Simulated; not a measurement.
## The hydrogen on a lattice site H_O in TiO2 (Pbcn) at charge +1

Aim: the structure, spin and electronic states of H_O in TiO2 (Pbcn) with charge +1. The model is a cell of 96 host atoms with 1 O taken out and 1 H put in.

Calculated with an electronic-structure code; plane-wave PAW DFT, r2SCAN and PBEsol; relaxation and single points of a defect supercell at fixed charge in a uniform background.

## 1. The starting structure

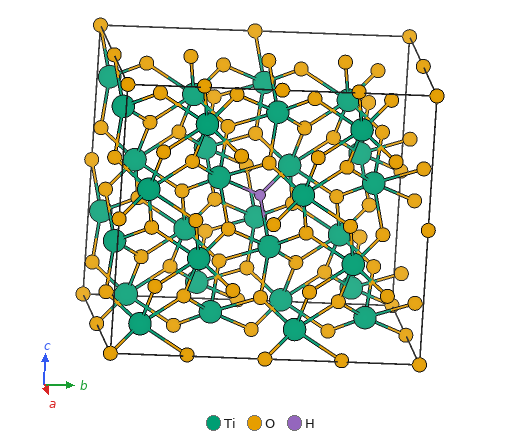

The cell as given, slightly off an axis (titanium teal, oxygen orange, hydrogen purple). Bonds to atoms that aren't drawn are left out. Some periodic images of atoms are drawn too.

The cell holds 96 atoms: 32 Ti, 63 O and 1 H. Its edges and angles: a = 9.092 Å, b = 11.028 Å, c = 9.789 Å, α = 90.0°, β = 90.0°, γ = 90.0°. It derives from TiO2 (space group Pbcn). Nearest the centre at fractional (0.386, 0.559, 0.540): H47 at 0.00 Å, Ti39 at 1.87 Å, Ti76 at 1.95 Å, Ti62 at 2.10 Å, O54 at 2.58 Å, O94 at 2.66 Å, O17 at 2.76 Å, O41 at 2.76 Å. The cell carries charge +1.

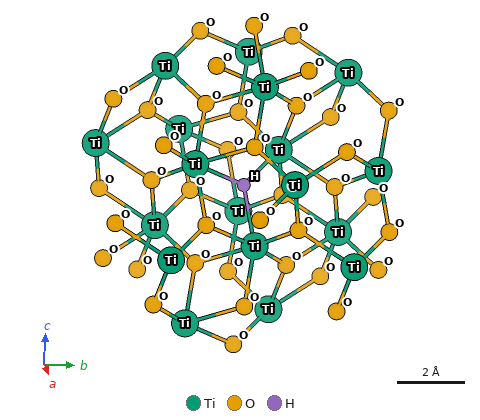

The atoms within 5 Å of the centre.

Screening for the image-charge correction: ε∞ = (8.12, 6.56, 7.66), ε0 = (96.87, 32.60, 88.33), computed on the host (DFPT, PBEsol, on the r2SCAN cell), and a cell off the functional's own equilibrium shifts the ionic part.

The cell's shortest repeat is 9.1 Å.

## 2. Geometry, r2SCAN

Each atom starts 0.05 Å or so off its site in a random direction. Forces are taken at one point at (¼, ¼, ¼). The cell holds 1 electron fewer than the neutral one, with a uniform background that keeps it neutral on the whole.

qp1.relax/input.yaml reads:

```yaml
crystal:
  lattice:
    - [9.09219236, 0.0, 0.0]
    - [0.0, 11.02767219, 0.0]
    - [0.0, 0.0, 9.78926936]
  atoms:
    - { symbol: Ti, position: [0.25, 0.33790918, 0.375] }
    - { symbol: Ti, position: [0.0, 0.41209082, 0.125] }
[... 3 atom lines left out ...]
    - { symbol: O, position: [0.11443544, 0.44091944, 0.45958336] }
    - { symbol: O, position: [0.38556456, 0.44091944, 0.29041664] }
[... 1 atom line left out ...]
    - { symbol: O, position: [0.36443544, 0.19091944, 0.29041664] }
[... 2 atom lines left out ...]
    - { symbol: O, position: [0.13556456, 0.19091944, 0.45958336] }
    - { symbol: Ti, position: [0.25, 0.33790918, 0.875] }
    - { symbol: Ti, position: [0.0, 0.41209082, 0.625] }
    - { symbol: Ti, position: [0.25, 0.16209082, 0.625] }
[... 1 atom line left out ...]
    - { symbol: O, position: [0.36443544, 0.30908056, 0.54041664] }
[... 1 atom line left out ...]
    - { symbol: O, position: [0.38556456, 0.44091944, 0.79041664] }
    - { symbol: O, position: [0.13556456, 0.30908056, 0.70958336] }
    - { symbol: O, position: [0.36443544, 0.19091944, 0.79041664] }
[... 3 atom lines left out ...]
    - { symbol: Ti, position: [0.25, 0.83790918, 0.375] }
[... 1 atom line left out ...]
    - { symbol: Ti, position: [0.25, 0.66209082, 0.125] }
    - { symbol: Ti, position: [0.0, 0.58790918, 0.375] }
[... 4 atom lines left out ...]
    - { symbol: O, position: [0.36443544, 0.69091944, 0.29041664] }
    - { symbol: O, position: [0.11443544, 0.55908056, 0.20958336] }
[... 1 atom line left out ...]
    - { symbol: O, position: [0.13556456, 0.69091944, 0.45958336] }
    - { symbol: Ti, position: [0.25, 0.83790918, 0.875] }
[... 1 atom line left out ...]
    - { symbol: Ti, position: [0.25, 0.66209082, 0.625] }
    - { symbol: Ti, position: [0.0, 0.58790918, 0.875] }
    - { symbol: O, position: [0.36443544, 0.80908056, 0.54041664] }
[... 2 atom lines left out ...]
    - { symbol: O, position: [0.13556456, 0.80908056, 0.70958336] }
    - { symbol: O, position: [0.36443544, 0.69091944, 0.79041664] }
    - { symbol: O, position: [0.11443544, 0.55908056, 0.70958336] }
    - { symbol: H, position: [0.38556456, 0.55908056, 0.54041664] }
[... 1 atom line left out ...]
    - { symbol: Ti, position: [0.75, 0.33790918, 0.375] }
    - { symbol: Ti, position: [0.5, 0.41209082, 0.125] }
[... 3 atom lines left out ...]
    - { symbol: O, position: [0.61443544, 0.44091944, 0.45958336] }
[... 1 atom line left out ...]
    - { symbol: O, position: [0.63556456, 0.30908056, 0.20958336] }
[... 3 atom lines left out ...]
    - { symbol: O, position: [0.63556456, 0.19091944, 0.45958336] }
[... 1 atom line left out ...]
    - { symbol: Ti, position: [0.5, 0.41209082, 0.625] }
[... 3 atom lines left out ...]
    - { symbol: O, position: [0.61443544, 0.44091944, 0.95958336] }
[... 1 atom line left out ...]
    - { symbol: O, position: [0.63556456, 0.30908056, 0.70958336] }
[... 4 atom lines left out ...]
    - { symbol: Ti, position: [0.75, 0.83790918, 0.375] }
[... 2 atom lines left out ...]
    - { symbol: Ti, position: [0.5, 0.58790918, 0.375] }
[... 1 atom line left out ...]
    - { symbol: O, position: [0.61443544, 0.94091944, 0.45958336] }
[... 3 atom lines left out ...]
    - { symbol: O, position: [0.61443544, 0.55908056, 0.20958336] }
[... 1 atom line left out ...]
    - { symbol: O, position: [0.63556456, 0.69091944, 0.45958336] }
[... 1 atom line left out ...]
    - { symbol: Ti, position: [0.5, 0.91209082, 0.625] }
    - { symbol: Ti, position: [0.75, 0.66209082, 0.625] }
    - { symbol: Ti, position: [0.5, 0.58790918, 0.875] }
[... 3 atom lines left out ...]
    - { symbol: O, position: [0.63556456, 0.80908056, 0.70958336] }
[... 1 atom line left out ...]
    - { symbol: O, position: [0.61443544, 0.55908056, 0.70958336] }
    - { symbol: O, position: [0.88556456, 0.55908056, 0.54041664] }
    - { symbol: O, position: [0.63556456, 0.69091944, 0.95958336] }
  host:
    repeats: [2, 2, 2]
    atoms:
      - { symbol: Ti, position: [0.5, 0.67581836, 0.75] }
      - { symbol: Ti, position: [0.0, 0.82418164, 0.25] }
      # ... 10 more atoms of the perfect host
total_charge: 1
basis:
  ecutwfc: 500
  xc_grid: 2
hamiltonian:
  xc: r2scan
  pseudopotentials: { kind: paw, paw: { folder: soft_1 } }
kpoints:
  mp_grid: { grid: [1, 1, 1], shift: [0.25, 0.25, 0.25] }
scf:
  occupations: { method: fixed }
  max_iter: 80
output:
  forces: true
  charged_corrections:
    epsilon: [8.12, 6.56, 7.66]
    static_epsilon: [96.87, 32.6, 88.33]
    defect_position: [0.385565, 0.559081, 0.540417]
relax:
  f_tol: 0.02
  max_steps: 80
  random_displacement: { amplitude: 0.05, seed: 6199 }
checkpoint:
  write: "../qp1.relax.run"
  compress: false
  write_wavefunctions: true
  write_every: 100000
```

Command:

```sh
> dft run input.yaml --threads 4 --pin off --max-ram 15073MiB --backend cpu --events-out ev --progress --plain --runs-dir out
```

Numbers of over 12 decimals in the logs are rounded to 6 here.

The log of the run:

```text
[... repeated set-up lines and file paths are left out, and long positions are rounded to six places ...]
Engine: dft, aarch64-unknown-linux-gnu
Pseudopotentials: kind: paw
Pseudopotential: Ti, paw, valence charge 12, recommended cutoff 500 eV (meta_gga), soft_1/Ti.paw
Pseudopotential: O, paw, valence charge 6, recommended cutoff 500 eV (meta_gga), soft_1/O.paw
Pseudopotential: H, paw, valence charge 1, recommended cutoff 500 eV (meta_gga), soft_1/H.paw
Functional definition: r2SCAN
  parameter k0 = 0.174
  parameter k1 = 0.065
  parameter a1 = 4.9479
  exchange = r2scan_x(k0 = k0, k1 = k1, a1 = a1)
  correlation = r2scan_c
Crystal: 96 atoms, lattice volume = 981.528 Å³
Basis set: ecut = 500 eV, 24899 PW (Γ), exchange–correlation on 144×162×144 points (8 copies of the dense FFT grid, shifted against one another)
Bands: 477, of which v1, the nominal top of the filled ones, is band 381 counted from 1 (380 counted from 0)
Symmetry: 1 space group operations
k-points: 1
Non-local potential: Ti, projectors of the file, l = 0: 3, l = 1: 2, l = 2: 3, l = 3: 1
Non-local potential: O, projectors of the file, l = 0: 2, l = 1: 2, l = 2: 1
Non-local potential: H, projectors of the file, l = 0: 2, l = 1: 1
PAW form: soft (Blöchl's): semilocal exchange-correlation on the pseudo side does not see the compensation charge
PAW frozen core: Ti, regenerated for the run's functional (the file was generated under x = pbe(κ = 0.804, μ = 0.219515), c = pbe(β = 0.066725))
PAW frozen core: O, regenerated for the run's functional (the file was generated under x = pbe(κ = 0.804, μ = 0.219515), c = pbe(β = 0.066725))
PAW one-centre angular grid: Ti, 590 points (default); XC on 160 Gauss nodes
PAW one-centre angular grid: O, 302 points (default); XC on 160 Gauss nodes
PAW one-centre angular grid: H, 302 points (default); XC on 160 Gauss nodes
Initial density: superposition of atomic densities (chi_scale 0.1, normalization cell, long waves kept (reshape's long-wave potential 0.33 eV rms))
Initial wavefunctions: pseudopotential atomic-orbital guess
Functional: x = r2scan, c = r2scan; τ floored in thin density (d = 2e-4 eV/Å³)
SCF iter   1: F=—  HF=-116133.512978 eV  |F-HF|=—  |Δ(HF+E_count)|=         —  Δρ=7.98e-2  dr2=6.20e1  dr2_τ=1.05e1  ethr=3.10e-3  ⟨swp⟩=4.0  Hψ=1289  notcnv=0  defer=93
preconditioner: auto → Resta (q_TF=auto, 2.616 Å⁻¹)  ε∞=7.2  [insulator: Δε(μ)=2.301 eV  Ē_g=10.720 eV  n_scr=282 (ndim 8)  ℏωp=26.7 eV  f_vac=0.000  ε∞_Penn≈7.2]
SCF iter   2: F=—  HF=-116134.341381 eV  |F-HF|=—  |Δ(HF+E_count)|=   8.28e-1  Δρ=4.21e-2  dr2=1.16e1  dr2_τ=2.49e0  ethr=3.10e-3  ⟨swp⟩=2.0  Hψ=766  notcnv=0  defer=91
SCF iter   3: F=—  HF=-116135.582857 eV  |F-HF|=—  |Δ(HF+E_count)|=    1.24e0  Δρ=2.36e-2  dr2=4.96e0  dr2_τ=2.62e-1  ethr=1.52e-3  ⟨swp⟩=3.0  Hψ=582  notcnv=0  defer=93
SCF iter   4: F=—  HF=-116136.007275 eV  |F-HF|=—  |Δ(HF+E_count)|=   4.24e-1  Δρ=7.01e-3  dr2=4.56e-1  dr2_τ=4.38e-2  ethr=6.51e-4  ⟨swp⟩=3.0  Hψ=767  notcnv=0  defer=91
SCF iter   5: F=—  HF=-116135.998330 eV  |F-HF|=—  |Δ(HF+E_count)|=   8.94e-3  Δρ=3.05e-3  dr2=9.31e-2  dr2_τ=8.33e-3  ethr=5.98e-5  ⟨swp⟩=3.0  Hψ=602  notcnv=0  defer=94
SCF iter   6: F=—  HF=-116135.999694 eV  |F-HF|=—  |Δ(HF+E_count)|=   1.36e-3  Δρ=1.10e-3  dr2=1.23e-2  dr2_τ=1.14e-3  ethr=1.22e-5  ⟨swp⟩=3.0  Hψ=598  notcnv=0  defer=94
SCF iter   7: F=—  HF=-116136.000900 eV  |F-HF|=—  |Δ(HF+E_count)|=   1.21e-3  Δρ=5.85e-4  dr2=3.04e-3  dr2_τ=3.62e-4  ethr=1.62e-6  ⟨swp⟩=2.0  Hψ=641  notcnv=0  defer=94
SCF iter   8: F=—  HF=-116136.002366 eV  |F-HF|=—  |Δ(HF+E_count)|=   1.47e-3  Δρ=1.77e-4  dr2=2.59e-4  dr2_τ=2.82e-5  ethr=3.99e-7  ⟨swp⟩=2.0  Hψ=729  notcnv=0  defer=94
SCF iter   9: F=—  HF=-116136.002420 eV  |F-HF|=—  |Δ(HF+E_count)|=   5.45e-5  Δρ=8.03e-5  dr2=5.76e-5  dr2_τ=6.37e-6  ethr=3.40e-8  ⟨swp⟩=2.0  Hψ=639  notcnv=0  defer=94
SCF iter  10: F=-116136.002418 eV  HF=-116136.002420 eV  |F-HF|=2.35e-6  |Δ(HF+E_count)|=   1.46e-7  Δρ=3.13e-5  dr2=8.18e-6  dr2_τ=9.10e-7  ethr=1.31e-9  ⟨swp⟩=2.0  Hψ=1498  notcnv=0
SCF 1 converged in 10 iterations: F = -116136.002418 eV  dr2 = 8.18e-6
  greatest PAW one-centre occupation: 1.000 electrons in one spin orbital (limit 2), on the Ti atom at site 51 (counted from 0), in its partial waves of l = 1
relax step   1: F+E_penalty+E_count = -116136.00241788 eV  Δ(F+E_penalty+E_count) = +0.000e0 eV  max|allowed force component| = 2.483e0 eV/Å  Δτ_max = 0.0000 Å  (10 SCF iters, dr2 threshold 1.00e-5 eV, accepted)
[... the SCF cycles and remarks between the steps are left out from here to the last step ...]
relax step   2: F+E_penalty+E_count = -116138.02627799 eV  Δ(F+E_penalty+E_count) = -2.024e0 eV  max|allowed force component| = 7.796e-1 eV/Å  Δτ_max = 0.1107 Å  (7 SCF iters, dr2 threshold 1.00e-4 eV, accepted)
relax step   3: F+E_penalty+E_count = -116138.39678454 eV  Δ(F+E_penalty+E_count) = -3.705e-1 eV  max|allowed force component| = 3.514e-1 eV/Å  Δτ_max = 0.0643 Å  (7 SCF iters, dr2 threshold 3.80e-5 eV, accepted)
relax step   4: F+E_penalty+E_count = -116138.55894014 eV  Δ(F+E_penalty+E_count) = -1.622e-1 eV  max|allowed force component| = 2.469e-1 eV/Å  Δτ_max = 0.0706 Å  (7 SCF iters, dr2 threshold 1.22e-5 eV, accepted)
relax step   5: F+E_penalty+E_count = -116138.56957466 eV  Δ(F+E_penalty+E_count) = -1.063e-2 eV  max|allowed force component| = 1.570e-1 eV/Å  Δτ_max = 0.0295 Å  (5 SCF iters, dr2 threshold 1.24e-5 eV, accepted)
relax step   6: F+E_penalty+E_count = -116138.58851655 eV  Δ(F+E_penalty+E_count) = -1.894e-2 eV  max|allowed force component| = 6.622e-2 eV/Å  Δτ_max = 0.0523 Å  (7 SCF iters, dr2 threshold 9.96e-6 eV, accepted)
relax step   7: F+E_penalty+E_count = -116138.59116835 eV  Δ(F+E_penalty+E_count) = -2.652e-3 eV  max|allowed force component| = 3.698e-2 eV/Å  Δτ_max = 0.0337 Å  (7 SCF iters, dr2 threshold 7.80e-7 eV, accepted)
relax step   8: F+E_penalty+E_count = -116138.59157863 eV  Δ(F+E_penalty+E_count) = -4.103e-4 eV  max|allowed force component| = 2.884e-2 eV/Å  Δτ_max = 0.0133 Å  (7 SCF iters, accepted)
SCF iter   1: F=—  HF=-116138.588873 eV  |F-HF|=—  |Δ(HF+E_count)|=         —  Δρ=2.71e-4  dr2=9.13e-4  dr2_τ=4.02e-3  ethr=8.71e-7  ⟨swp⟩=5.0  Hψ=893  notcnv=0  defer=94
SCF iter   2: F=—  HF=-116138.590227 eV  |F-HF|=—  |Δ(HF+E_count)|=   1.35e-3  Δρ=1.47e-4  dr2=1.85e-4  dr2_τ=1.18e-5  ethr=1.20e-7  ⟨swp⟩=2.0  Hψ=889  notcnv=0  defer=90
SCF iter   3: F=—  HF=-116138.590216 eV  |F-HF|=—  |Δ(HF+E_count)|=   1.12e-5  Δρ=7.12e-5  dr2=5.51e-5  dr2_τ=4.44e-6  ethr=2.43e-8  ⟨swp⟩=2.0  Hψ=587  notcnv=0  defer=80
SCF iter   4: F=—  HF=-116138.591988 eV  |F-HF|=—  |Δ(HF+E_count)|=   1.77e-3  Δρ=2.24e-5  dr2=5.97e-6  dr2_τ=6.74e-7  ethr=7.23e-9  ⟨swp⟩=2.0  Hψ=587  notcnv=0  defer=80
SCF iter   5: F=—  HF=-116138.591988 eV  |F-HF|=—  |Δ(HF+E_count)|=   3.70e-7  Δρ=9.93e-6  dr2=7.97e-7  dr2_τ=5.82e-8  ethr=7.84e-10  ⟨swp⟩=2.0  Hψ=636  notcnv=0  defer=80
SCF iter   6: F=—  HF=-116138.591988 eV  |F-HF|=—  |Δ(HF+E_count)|=   1.91e-7  Δρ=5.09e-6  dr2=2.48e-7  dr2_τ=2.42e-8  ethr=1.05e-10  ⟨swp⟩=2.0  Hψ=748  notcnv=0  defer=80
SCF iter   7: F=-116138.591988 eV  HF=-116138.591988 eV  |F-HF|=1.72e-9  |Δ(HF+E_count)|=   2.73e-8  Δρ=1.65e-6  dr2=2.13e-8  dr2_τ=1.89e-9  ethr=1.31e-11  ⟨swp⟩=4.0  Hψ=1422  notcnv=0
SCF 9 converged in 7 iterations: F = -116138.591988 eV  dr2 = 2.13e-8
relax step   9: F+E_penalty+E_count = -116138.59198780 eV  Δ(F+E_penalty+E_count) = -4.092e-4 eV  max|allowed force component| = 8.380e-3 eV/Å  Δτ_max = 0.0068 Å  (7 SCF iters, accepted)
NSCF: frozen V_eff on 1 k-points
the band table was solved once a step of the walk had ended and its energy, with any forces and stress, was formed, with the checks that follow a solve (1755 applications of the Hamiltonian). They found nothing against the state; [...]
iter 1 solved again at ethr=2.77e-12 eV; its pass at ethr=3.10e-3 eV (dr2=2.11e-8 eV) is discarded
SCF iter   1: F=—  HF=-116138.591988 eV  |F-HF|=—  |Δ(HF+E_count)|=         —  Δρ=1.65e-6  dr2=2.13e-8  dr2_τ=1.89e-9  ethr=2.77e-12  ⟨swp⟩=2.0  Hψ=1665  notcnv=0
SCF iter   2: F=-116138.591988 eV  HF=-116138.591988 eV  |F-HF|=1.27e-9  |Δ(HF+E_count)|=   2.79e-9  Δρ=9.18e-7  dr2=7.50e-9  dr2_τ=6.21e-10  ethr=2.77e-12  ⟨swp⟩=3.0  Hψ=1052  notcnv=0
SCF 10 converged in 2 iterations: F = -116138.591988 eV  dr2 = 7.50e-9
NSCF: frozen V_eff on 1 k-points
the band table was solved once a step of the walk had ended and its energy, with any forces and stress, was formed, with the checks that follow a solve (1314 applications of the Hamiltonian). They found nothing against the state; [...]
SCF converged after 2 iterations
Free energy (F): -116138.591988 eV
Harris-Foulkes:  -116138.591988 eV  (|F-HF|=1.27e-9)
Internal energy: -116138.591988 eV  (E = F + TS)
E sigma→0 (E₀):  -116138.591988 eV
Fermi energy:    8.414954 eV
--- Per-component energies (eV) ---
  E_band       = -6907.853425
  E_kinetic    = 19621.949165
  E_local      = -49662.948160  (includes V_loc(G=0)·N_el)
  E_nonlocal   = 5033.943500
  E_hartree    = 18712.899311
  E_xc         = -8117.141315
  E_vxc        = -11662.524688  (∫ρ·V_xc dr)
  E_paw        = -43901.636129  (= ΣΔE_a)
  E_vpaw       = -8409.902366  (= ΣTr[D̂ρ^β])
  E_aug_tail   = 0.016267  (compensation charges beyond the density's cutoff)
  E_vtau       = 745.815386  (kinetic-family band-sum trace: ∫τ·v_τ [+ j·A + Jᵃ·Aᵃ] dr)
  E_ewald      = -57815.551731
  E_core_change = -10.122895  (= ΣΔE_core)
  E_smearing   = -0.000000  (= −TS)
  E_closure    = 0.000000  (closes the sum)
  E_deformation_potential = 19.075989  (in the stress; not in F)
  Σ components = -116138.591988   (vs F -116138.591988, Δ=0.00e0)
--- Forces (eV/Å), atoms counted from 1 ---
  atom   1  Ti     0.00160344    -0.00008041    -0.00556774
  atom   2  Ti    -0.00490777    -0.00534564    -0.00077936
  [... 4 atoms left out ...]
  atom   7  O     -0.00315185    -0.00044135     0.00837028
  [... 9 atoms left out ...]
  atom  17  O      0.00071078    -0.00184596     0.00019280
  [... 1 atom left out ...]
  atom  19  O      0.00104964     0.00157999     0.00026337
  [... 19 atoms left out ...]
  atom  39  Ti     0.00424538    -0.00151902    -0.00012526
  [... 1 atom left out ...]
  atom  41  O     -0.00234422    -0.00223764     0.00129063
  [... 5 atoms left out ...]
  atom  47  H     -0.00020306     0.00120079    -0.00088055
  [... 6 atoms left out ...]
  atom  54  O     -0.00455953     0.00343707     0.00403375
  [... 7 atoms left out ...]
  atom  62  Ti     0.00253777    -0.00191975     0.00115057
  [... 13 atoms left out ...]
  atom  76  Ti    -0.00341367    -0.00601736     0.00246934
  [... 17 atoms left out ...]
  atom  94  O      0.00072120    -0.00056495    -0.00041319
  [... 2 atoms left out ...]
  max |Σ_I F_I| component: 2.42e-3 eV/Å
--- Charged-cell corrections in eV (Makov–Payne, q = +1.000 e, ε = [96.870, 32.600, 88.330]) ---
  F (periodic)     = -116138.591988  (uncorrected; the corrections below are reported, never added to it)
  E_corr1          = +0.025420  (monopole, q²α_M/2ε̄L, of the cell on which ε is isotropic)
  F Makov-Payne    = -116138.566568  (F + E_corr1; no measured alignment; for a localised charge, not one spread in a band: unchecked)
  no potential alignment in this run, which stands beside a crystal: run the host's input off dft write-host-input, and read the two finished runs by dft place-levels (neither reads a slab, a wire or a sheet, whose cell leaves a vacuum)
--- Band table (eV) ---
  k-point 0: bands = ["-50.1490", "-50.1341", "-50.1058", "-50.1019", [... 469 left out ...] "13.4413", "13.5000", "13.5746", "13.5951"]
--- Relaxed structure (9 steps of the walk, 9 accepted, 0 SCFs on fresh bases) ---
  F+E_penalty+E_count = -116138.59198780 eV   max|allowed force component| = 8.380e-3 eV/Å
  atoms:
    - { symbol: Ti, position: [0.251996, 0.338541, 0.376180] }
    - { symbol: Ti, position: [0.002258, 0.411235, 0.126408] }
    [... 4 atoms left out ...]
    - { symbol: O, position: [0.386122, 0.442370, 0.290930] }
    [... 9 atoms left out ...]
    - { symbol: O, position: [0.364301, 0.311641, 0.540490] }
    [... 1 atom left out ...]
    - { symbol: O, position: [0.384050, 0.442057, 0.787341] }
    [... 19 atoms left out ...]
    - { symbol: Ti, position: [0.235177, 0.675889, 0.631592] }
    [... 1 atom left out ...]
    - { symbol: O, position: [0.364962, 0.806772, 0.540148] }
    [... 5 atoms left out ...]
    - { symbol: H, position: [0.387247, 0.560374, 0.539036] }
    [... 6 atoms left out ...]
    - { symbol: O, position: [0.610773, 0.442770, 0.460190] }
    [... 7 atoms left out ...]
    - { symbol: Ti, position: [0.505095, 0.408779, 0.628645] }
    [... 13 atoms left out ...]
    - { symbol: Ti, position: [0.507797, 0.587076, 0.365470] }
    [... 17 atoms left out ...]
    - { symbol: O, position: [0.610437, 0.558123, 0.706341] }
    [... 2 atoms left out ...]
```

The job ended after 6.6 min (4 threads of Arm Neoverse V2, shared host; peak memory 3.7 GiB).

[end of part 1 of 2]

[Logs are printed without paths, hosts, clocks, repeated set-up lines and the standing remarks that a program may print on its own settings, such as how far it seeks lower states.]

[Hosts, paths, dates, database ids (printed as entryN), source tags and the programs' standing remarks are cut or masked in the printed files.]

[A defect's name tells the site on which it was built; relaxed atoms can leave that site.]

[For some hosts the program warned that the k-mesh of the response run may be too coarse for force constants and the static dielectric constant; such warnings are not shown here.]
